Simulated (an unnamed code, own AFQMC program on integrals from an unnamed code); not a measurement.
# SiN (quartet): quantum Monte Carlo beside coupled cluster at distance Si1–N2 = 4.127 Å, 6-31G, part 2 of 3

unnamed code, Gaussian basis, and an in-house AFQMC program on its integrals; all values are calculated; 6-31G, frozen cores. Earlier steps stand in the parts before.

## (14) Phaseless AFQMC, CISD trial on UHF

It reads the integrals that the CCSD(T) run on this determinant wrote.

Started as:

```bash
$ afqmc ham --method phaseless --trial cisd --walkers 4000 --populations 20 --least-time 60 --time-step 0.005 --steps-per-block 50 --equilibration-blocks 40 --max-blocks 4000 --target-error 0.00036 --factor-cut 1e-05 --start spin_pure --seed 881 --release-times 0.24,0.51,0.99,1.62,2.4 --release-step 0.03 --release-every 3 --taylor-order 6
```

Standard output:

```text
orbitals 16  electrons 6 3  factors 69 of 272
reference energy -343.19368460 Eh
CCSD correlation -0.07418075 Eh in 19 cycles, weight of the determinant in the CISD state 0.5789
energy of the start -343.267679 Eh
 block  time / (1/Eh)  mean weight  energy / Eh
     1     0.250  1.0000  -343.267229
     2     0.500  1.0000  -343.267197
     3     0.750  1.0000  -343.267339
     4     1.000  0.9999  -343.267381
     5     1.250  1.0000  -343.267564
     6     1.500  0.9999  -343.267662
     7     1.750  0.9999  -343.267685
     8     2.000  0.9999  -343.267791
     9     2.250  0.9999  -343.267863
    10     2.500  1.0000  -343.267885
    11     2.750  1.0000  -343.267957
    13     3.250  0.9999  -343.267899
    15     3.750  1.0001  -343.268039
    17     4.250  1.0001  -343.268345
    19     4.750  1.0002  -343.268387
    21     5.250  1.0000  -343.268314
    23     5.750  0.9999  -343.268473
    25     6.250  0.9998  -343.268773
    27     6.750  1.0001  -343.268626
    29     7.250  0.9999  -343.268656
    31     7.750  1.0001  -343.269187
    33     8.250  0.9999  -343.268672
    35     8.750  1.0000  -343.268666
    37     9.250  1.0000  -343.268631
    39     9.750  0.9998  -343.268843
    41    10.250  1.0000  -343.267952
    43    10.750  1.0002  -343.268941
    45    11.250  0.9998  -343.268874
    47    11.750  1.0001  -343.269280
    49    12.250  1.0000  -343.268830
    51    12.750  1.0000  -343.268061
    53    13.250  1.0000  -343.268660
    55    13.750  0.9999  -343.269156
    57    14.250  1.0001  -343.268250
    59    14.750  0.9999  -343.268773
    61    15.250  0.9999  -343.268832
    63    15.750  1.0002  -343.269195
    65    16.250  1.0001  -343.269101
    67    16.750  0.9993  -343.269390
    69    17.250  1.0001  -343.268783
    71    17.750  0.9999  -343.269060
    73    18.250  0.9999  -343.269603
    75    18.750  1.0000  -343.269186
    77    19.250  1.0001  -343.269117
    79    19.750  1.0001  -343.269181
    81    20.250  0.9999  -343.269440
    83    20.750  0.9998  -343.268798
    85    21.250  1.0000  -343.269112
    87    21.750  0.9998  -343.269263
    89    22.250  1.0000  -343.269127
error from the spread of 20 populations
released: time / (1/Eh)  energy / Eh  error  mean overlap
  0.24  -343.269171  0.000108  1.0006
  0.51  -343.269211  0.000092  1.0022
  0.99  -343.269454  0.000104  1.0012
  1.62  -343.269543  0.000130  0.9999
  2.40  -343.269216  0.000150  0.9999
energy -343.268970 +/- 0.000093 Eh
```

Hardware: 1 × NVIDIA H100 80GB HBM3 with 2 threads of AMD EPYC 7R13 (Zen 3), shared host.

Energy -9340.8245 ± 0.0025 eV. Caveats: constraint bias not in the error; other roots.

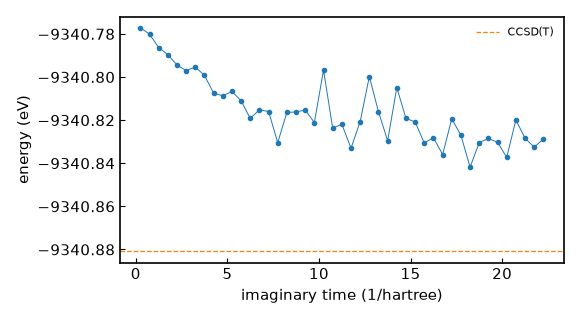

Block energies along the walk.

## (15) Phaseless AFQMC, single-determinant trial on UHF

It reads the integrals that the CCSD(T) run on this determinant wrote.

Started as:

```bash
$ afqmc ham --method phaseless --trial hf --walkers 4000 --populations 20 --least-time 40 --time-step 0.005 --steps-per-block 20 --equilibration-blocks 160 --max-blocks 4000 --target-error 0.0018000000000000002 --factor-cut 1e-05 --start spin_pure --seed 4189 --taylor-order 6
```

Standard output:

```text
orbitals 16  electrons 6 3  factors 69 of 272
reference energy -343.19368460 Eh
CCSD correlation -0.07418075 Eh in 19 cycles, weight of the determinant in the CISD state 0.5789
energy of the start -343.193811 Eh
 block  time / (1/Eh)  mean weight  energy / Eh
     1     0.100  1.0005  -343.203656
     2     0.200  1.0005  -343.211102
     3     0.300  1.0002  -343.218260
     4     0.400  1.0003  -343.223094
     5     0.500  1.0002  -343.227024
     6     0.600  1.0004  -343.230347
     7     0.700  1.0003  -343.232759
     8     0.800  1.0002  -343.234575
     9     0.900  1.0001  -343.236815
    10     1.000  1.0001  -343.238728
    13     1.300  1.0000  -343.244972
    19     1.900  1.0001  -343.249306
    25     2.500  1.0000  -343.250711
    31     3.100  0.9998  -343.252006
    37     3.700  0.9999  -343.253956
    43     4.300  1.0000  -343.253021
    49     4.900  0.9999  -343.255319
    55     5.500  1.0000  -343.256363
    61     6.100  1.0000  -343.254701
    67     6.700  1.0000  -343.257204
    73     7.300  1.0002  -343.255244
    79     7.900  1.0000  -343.255134
    85     8.500  1.0002  -343.255212
    91     9.100  1.0001  -343.255304
    97     9.700  1.0000  -343.254478
   103    10.300  0.9999  -343.255564
   109    10.900  0.9999  -343.255619
   115    11.500  0.9999  -343.256152
   121    12.100  0.9998  -343.255444
   127    12.700  1.0001  -343.255697
   133    13.300  0.9999  -343.256865
   139    13.900  1.0002  -343.255692
   145    14.500  0.9999  -343.255191
   151    15.100  1.0003  -343.255690
   157    15.700  1.0000  -343.257500
   163    16.300  1.0000  -343.255256
   169    16.900  1.0001  -343.257584
   175    17.500  1.0000  -343.256007
   181    18.100  1.0002  -343.256796
   187    18.700  1.0002  -343.254908
   193    19.300  1.0003  -343.255835
   199    19.900  0.9997  -343.256511
   205    20.500  0.9998  -343.257820
   211    21.100  0.9998  -343.255361
   217    21.700  0.9998  -343.256696
   223    22.300  1.0000  -343.255534
   229    22.900  1.0001  -343.255302
   235    23.500  0.9999  -343.258311
error from the spread of 20 populations
energy -343.256281 +/- 0.000430 Eh
```

Energy -9340.4792 ± 0.0117 eV. Caveats: constraint bias not in the error; other roots.

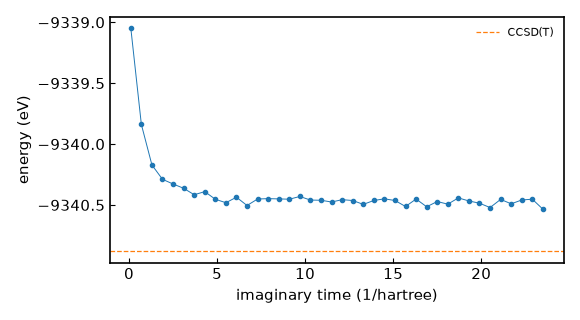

Block energies along the walk.

## (16) Free-projection AFQMC, CID trial on UHF (settings varied)

It reads the integrals that the CCSD(T) run on this determinant wrote.

Started as:

```bash
$ afqmc ham --method free --trial cid --walkers 200 --time-step 0.01 --max-blocks 120 --target-error 0.00144 --factor-cut 0.0001 --seed 198 --times 0.0,0.5,1.0,2.0,3.0,4.0 --taylor-order 8
```

Standard output:

```text
orbitals 16  electrons 6 3  factors 62 of 272
reference energy -343.19368460 Eh
CCSD correlation -0.07417960 Eh in 21 cycles, weight of the determinant in the CISD state 0.5789
repeat  energy at the last time / Eh  error
    10  -343.271236  0.000592
    20  -343.271760  0.000472
    30  -343.271368  0.000454
time / (1/Eh)  energy / Eh  error  mean overlap
  0.00  -343.267836  0.000239  1.7056
  0.50  -343.269109  0.000277  1.7064
  1.00  -343.270027  0.000303  1.7046
  2.00  -343.270904  0.000406  1.7096
  3.00  -343.271421  0.000364  1.7201
  4.00  -343.271227  0.000458  1.7288
energy -343.271227 +/- 0.000458 Eh
```

Hardware: 1 × NVIDIA H100 80GB HBM3 with 2 threads of AMD EPYC 7R13 (Zen 3), shared host.

Energy -9340.8859 ± 0.0125 eV. Caveats: remainder of the start not in the error; start is not spin pure; other roots.

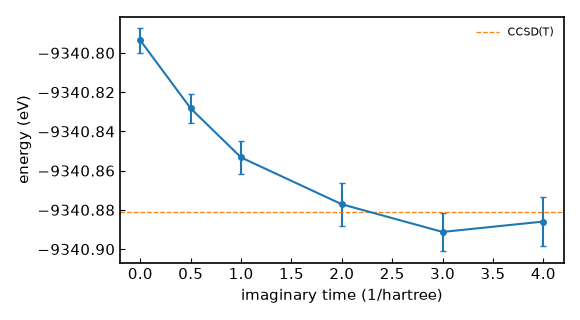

Energy against projection time, with error bars.

## (17) Free-projection AFQMC, CISD trial on UHF (settings varied)

It reads the integrals that the CCSD(T) run on this determinant wrote.

Started as:

```bash
$ afqmc ham --method free --trial cisd --walkers 20 --time-step 0.05 --max-blocks 30 --target-error 0.00144 --factor-cut 1e-05 --seed 4029 --times 0,2,5,8,12 --taylor-order 6
```

Standard output:

```text
orbitals 16  electrons 6 3  factors 69 of 272
reference energy -343.19368460 Eh
CCSD correlation -0.07418075 Eh in 19 cycles, weight of the determinant in the CISD state 0.5789
repeat  energy at the last time / Eh  error
    10  -343.277232  0.004498
    20  -343.271549  0.004603
    30  -343.275425  0.004519
time / (1/Eh)  energy / Eh  error  mean overlap
  0.00  -343.269578  0.001235  1.7639
  2.00  -343.269222  0.001324  1.8085
  5.00  -343.271653  0.002078  1.7216
  8.00  -343.271786  0.002287  1.7468
 12.00  -343.275425  0.004519  2.1247
energy -343.275425 +/- 0.004519 Eh
```

Energy -9341.0002 ± 0.1230 eV. The run doesn't count as converged. Caveats: remainder of the start not in the error; start is not spin pure; error above the target; other roots.

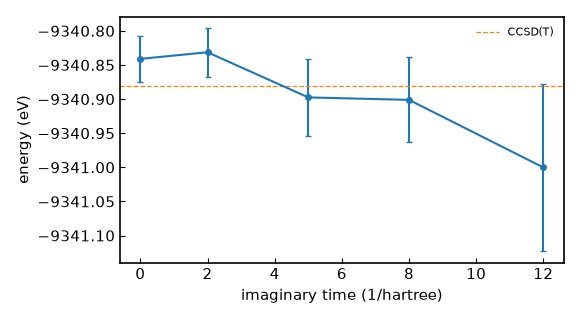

Energy against projection time, with error bars.

## (18) CCSD(T) on ROHF

The input, in.yaml:

```yaml
crystal:
  periodic: [false, false, false]
  atoms:
    - {symbol: Si, position_ang: [0.000000, 0.000000, 0.000000]}
    - {symbol: N, position_ang: [0.000000, 0.000000, 4.127000]}
basis:
  gaussian: {orbitals: 6-31G}
magnetization: {spin_polarized: false, initial_magnetization: 3}
correlation: {method: ccsd_t, electrons: outside_noble_gas, hamiltonian_folder: ham}
```

Started as:

```bash
$ dft run in.yaml --threads 1 --pin off --events-out ev --progress --plain --max-ram 24576MiB --backend cuda --devices 0, --max-vram 18GiB
```

Standard output, cut to the lines that bear on the results:

```text
Functional definition: HF
  name "HF"
  cite "Fock, Z. Phys. 61, 126 (1930) doi:10.1007/BF01340294"
  parent pbe
[...]
272 factors; integrals over basis functions are off by at most 3.0e-4 eV
[...]
mean field -9337.62481195 eV, -343.1513825696 hartree, gradient 1.4e-6 eV, S^2 3.750000; 19 other end points of the search recorded, 0 dependent functions left out
[...]
determinant -9337.62481195 eV, -343.1513825696 hartree, with singles and doubles -9339.75277095 eV, -343.2295836204 hartree
[...]
reference -9334.27244399 eV, -343.0281853194 hartree; 6, 3 occupied and 10, 13 virtual orbitals, 272 factors
second order -3.95234551 eV of doubles, -0.06453953 eV of singles
cycle   1  -6.45769592 eV  change    3.0e-6 eV  update   2.0e-6
[...]
cycle   3  -6.45769032 eV  change    7.5e-7 eV  update   1.5e-6
perturbative correction -1.02547491 eV, -0.0376855079 hartree
WARN: the results are in doubt because among natural orbitals the method converges to other amplitudes
Total energy: -9341.75560922 eV, -343.3031865695 hartree
In doubt: among natural orbitals the method converges to other amplitudes
```

It took 10 s on 1 × NVIDIA H100 80GB HBM3 with 1 thread of AMD EPYC 7R13 (Zen 3), shared host; peak host memory 1.5 GiB.

From the report: correlation -7.4832 eV; T1 0.311; largest double amplitude 1.39. Mind the lines of doubt at the end of the log.

This run also writes the integrals to the folder ham.

## (19) Full CI in the symmetry of the determinant

The input, in.yaml:

```yaml
crystal:
  periodic: [false, false, false]
  atoms:
    - {symbol: Si, position_ang: [0.000000, 0.000000, 0.000000]}
    - {symbol: N, position_ang: [0.000000, 0.000000, 4.127000]}
basis:
  gaussian: {orbitals: 6-31G, occupation: {up: {"A1": 7, "B1": 3, "B2": 2}, down: {"A1": 7, "B1": 1, "B2": 1}}}
magnetization: {spin_polarized: false, initial_magnetization: 3}
correlation: {method: fci, electrons: outside_noble_gas}
```

Launched as before.

Standard output, cut to the lines that bear on the results:

```text
Functional definition: HF
  name "HF"
  cite "Fock, Z. Phys. 61, 126 (1930) doi:10.1007/BF01340294"
  parent pbe
[...]
440 factors; integrals over basis functions are off by at most 2.9e-8 eV
[...]
mean field -9334.27242718 eV, -343.0281847020 hartree, gradient 1.4e-6 eV, S^2 3.750000; 0 other end points of the search recorded, 0 dependent functions left out
[...]
unrestricted determinant -9338.77593991 eV, -343.1936857419 hartree, S^2 4.7546
6 core orbitals not correlated: weight in the atoms' cores, before any rotation towards them, 1.000 or more for the frozen orbitals, at most 0.000 for the correlated occupied ones
reference -9334.27242718 eV, -343.0281847020 hartree; 6, 3 occupied and 10, 13 virtual orbitals, 440 factors
state -9340.88948668 eV, -343.2713571532 hartree
Total energy: -9340.88948668 eV, -343.2713571532 hartree
```

Run time: 9.5 s. Hardware: 1 × NVIDIA H100 80GB HBM3 with 1 thread of AMD EPYC 7R13 (Zen 3), shared host; peak host memory 1.5 GiB.

From the report: 1,121,120 determinants, symmetry B2.

## (20) Full CI

The input, in.yaml:

```yaml
hamiltonian:
  integrals:
    folder: ../ham
correlation: {method: fci}
```

Launched as before.

Standard output:

```text
Functional definition: HF
  name "HF"
  cite "Fock, Z. Phys. 61, 126 (1930) doi:10.1007/BF01340294"
  parent pbe
  exchange = exact_x
  correlation = 0
reference -9334.27244399 eV, -343.0281853194 hartree; 6, 3 occupied and 10, 13 virtual orbitals, 272 factors
state -9340.89399563 eV, -343.2715228541 hartree
Total energy: -9340.89399563 eV, -343.2715228541 hartree
```

Run time: 6.5 s. Hardware: 1 × NVIDIA H100 80GB HBM3 with 1 thread of AMD EPYC 7R13 (Zen 3), shared host; peak host memory 1.5 GiB.

From the report: 1,120,064 determinants.

## (21) CCSDT(Q) on ROHF

The input, in.yaml:

```yaml
crystal:
  periodic: [false, false, false]
  atoms:
    - {symbol: Si, position_ang: [0.000000, 0.000000, 0.000000]}
    - {symbol: N, position_ang: [0.000000, 0.000000, 4.127000]}
basis:
  gaussian: {orbitals: 6-31G}
magnetization: {spin_polarized: false, initial_magnetization: 3}
correlation: {method: ccsdt_q, electrons: outside_noble_gas}
```

Same command.

Standard output, cut to the lines that bear on the results:

```text
Functional definition: HF
  name "HF"
  cite "Fock, Z. Phys. 61, 126 (1930) doi:10.1007/BF01340294"
  parent pbe
[...]
440 factors; integrals over basis functions are off by at most 2.9e-8 eV
[...]
mean field -9337.62484393 eV, -343.1513837451 hartree, gradient 1.4e-6 eV, S^2 3.750000; 18 other end points of the search recorded, 0 dependent functions left out
[...]
determinant -9337.62484393 eV, -343.1513837451 hartree, with singles and doubles -9339.75279168 eV, -343.2295843823 hartree
[...]
cycle   1  -6.45778345 eV  change    1.0e-5 eV  update   6.2e-2
[...]
the amplitudes didn't converge, or were refused; trying again from first-order amplitudes
[...]
cycle  69  -5.57220594 eV  change   -2.1e-7 eV  update   4.3e-7
perturbative correction -0.01047435 eV, -0.0003849254 hartree
WARN: the amplitudes ended 0.886 eV above the screening CCSD of this reference; a lower solution may exist
WARN: the results are in doubt because among natural orbitals full CI differs from the method by -1.091 eV
Total energy: -9339.85510748 eV, -343.2333444187 hartree
In doubt: among natural orbitals full CI differs from the method by -1.091 eV
```

Run time: 17 s. Hardware: 1 × NVIDIA H100 80GB HBM3 with 1 thread of AMD EPYC 7R13 (Zen 3), shared host; peak host memory 1.5 GiB.

From the report: correlation -5.5827 eV; T1 0.319; largest double amplitude 1.92. Mind the lines of doubt at the end of the log.

## (22) CCSDTQ on ROHF

Edit in.yaml of step 21 so:

```diff
@@ -8,2 +8,2 @@
 magnetization: {spin_polarized: false, initial_magnetization: 3}
-correlation: {method: ccsdt_q, electrons: outside_noble_gas}
+correlation: {method: ccsdtq, electrons: outside_noble_gas}
```

Same command.

Standard output, cut to the lines that bear on the results:

```text
Functional definition: HF
  name "HF"
  cite "Fock, Z. Phys. 61, 126 (1930) doi:10.1007/BF01340294"
  parent pbe
[...]
440 factors; integrals over basis functions are off by at most 2.9e-8 eV
[...]
mean field -9337.62484393 eV, -343.1513837451 hartree, gradient 1.4e-6 eV, S^2 3.750000; 18 other end points of the search recorded, 0 dependent functions left out
[...]
determinant -9337.62484393 eV, -343.1513837451 hartree, with singles and doubles -9339.75279168 eV, -343.2295843823 hartree
[...]
reference -9334.27242718 eV, -343.0281847020 hartree; 6, 3 occupied and 10, 13 virtual orbitals, 440 factors
second order -3.95244812 eV of doubles, -0.06453877 eV of singles
cycle   1  -6.45778055 eV  change    1.3e-5 eV  update   6.3e-2
[...]
the amplitudes didn't converge, or were refused; trying again from first-order amplitudes
[...]
cycle 117  -6.61696450 eV  change   -1.8e-8 eV  update   2.4e-7
WARN: these amplitudes may be one of several solutions (largest doubles amplitude 1.09, level shift 7.48 eV)
Total energy: -9340.88939169 eV, -343.2713536623 hartree
```

It took 1.9 min on 1 × NVIDIA H100 80GB HBM3 with 1 thread of AMD EPYC 7R13 (Zen 3), shared host; peak host memory 1.5 GiB.

From the report: correlation -6.6170 eV; T1 0.117; largest double amplitude 1.09. The report flags that the cluster equations may have other roots.

## (23) Phaseless AFQMC, CISD trial on ROHF

It reads the integrals that the CCSD(T) run on this determinant wrote.

Started as:

```bash
$ afqmc ham --method phaseless --trial cisd --walkers 4000 --populations 20 --least-time 60 --time-step 0.005 --steps-per-block 50 --equilibration-blocks 40 --max-blocks 4000 --target-error 0.00036 --factor-cut 1e-05 --start spin_pure --seed 881 --release-times 0.24,0.51,0.99,1.62,2.4 --release-step 0.03 --release-every 3 --taylor-order 6
```

Standard output:

```text
orbitals 16  electrons 6 3  factors 69 of 272
reference energy -343.02818532 Eh
CCSD correlation -0.23731633 Eh in 141 cycles, weight of the determinant in the CISD state 0.1813
energy of the start -343.265490 Eh
 block  time / (1/Eh)  mean weight  energy / Eh
     1     0.250  0.9998  -343.261509
     2     0.500  0.9999  -343.260312
     3     0.750  0.9999  -343.260346
     4     1.000  0.9999  -343.260321
     5     1.250  1.0001  -343.261357
     6     1.500  0.9999  -343.261606
     7     1.750  0.9999  -343.262211
     8     2.000  1.0000  -343.262551
     9     2.250  0.9998  -343.263201
    10     2.500  1.0000  -343.262947
    11     2.750  1.0000  -343.262831
    13     3.250  0.9999  -343.262741
    15     3.750  0.9998  -343.263837
    17     4.250  1.0000  -343.265046
    19     4.750  1.0002  -343.265406
    21     5.250  1.0000  -343.265893
    23     5.750  1.0000  -343.265154
    25     6.250  1.0001  -343.266261
    27     6.750  0.9998  -343.265000
    29     7.250  0.9999  -343.265651
    31     7.750  1.0001  -343.265300
    33     8.250  0.9999  -343.265085
    35     8.750  1.0000  -343.264492
    37     9.250  1.0004  -343.265231
    39     9.750  0.9997  -343.266568
    41    10.250  1.0000  -343.266293
    43    10.750  1.0002  -343.267261
    45    11.250  0.9999  -343.266892
    47    11.750  1.0002  -343.267887
    49    12.250  1.0001  -343.265755
    51    12.750  1.0001  -343.267196
    53    13.250  1.0000  -343.267078
    55    13.750  0.9999  -343.267669
    57    14.250  1.0002  -343.266060
    59    14.750  0.9996  -343.266210
    61    15.250  1.0001  -343.266920
    63    15.750  1.0000  -343.267451
    65    16.250  1.0000  -343.265302
    67    16.750  0.9999  -343.267224
    69    17.250  1.0003  -343.264862
    71    17.750  0.9997  -343.265376
    73    18.250  0.9998  -343.268216
    75    18.750  1.0000  -343.268064
    77    19.250  1.0000  -343.266198
    79    19.750  0.9996  -343.266419
    81    20.250  1.0001  -343.266054
    83    20.750  1.0000  -343.265979
    85    21.250  1.0000  -343.266447
    87    21.750  1.0001  -343.267821
    89    22.250  1.0000  -343.266254
    91    22.750  1.0000  -343.266002
    93    23.250  0.9997  -343.267027
    95    23.750  1.0003  -343.268102
    97    24.250  0.9995  -343.266260
    99    24.750  0.9999  -343.267798
error from the spread of 20 populations
released: time / (1/Eh)  energy / Eh  error  mean overlap
  0.24  -343.266746  0.000279  0.9996
  0.51  -343.266781  0.000289  0.9995
  0.99  -343.266916  0.000275  0.9991
  1.62  -343.267281  0.000306  1.0018
  2.40  -343.267418  0.000306  1.0027
energy -343.266822 +/- 0.000311 Eh
```

Hardware: 1 × NVIDIA H100 80GB HBM3 with 2 threads of AMD EPYC 7R13 (Zen 3), shared host.

Energy -9340.7661 ± 0.0085 eV. Caveats: constraint bias not in the error; other amplitudes.

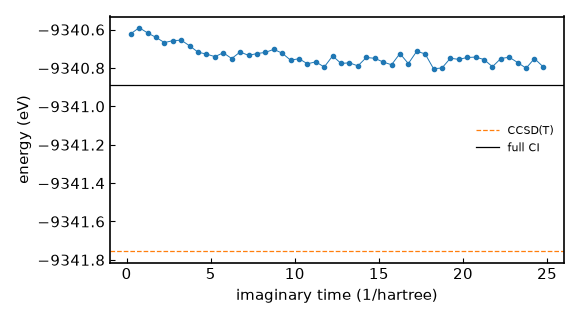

Block energies along the walk.

[end of part 2 of 3]
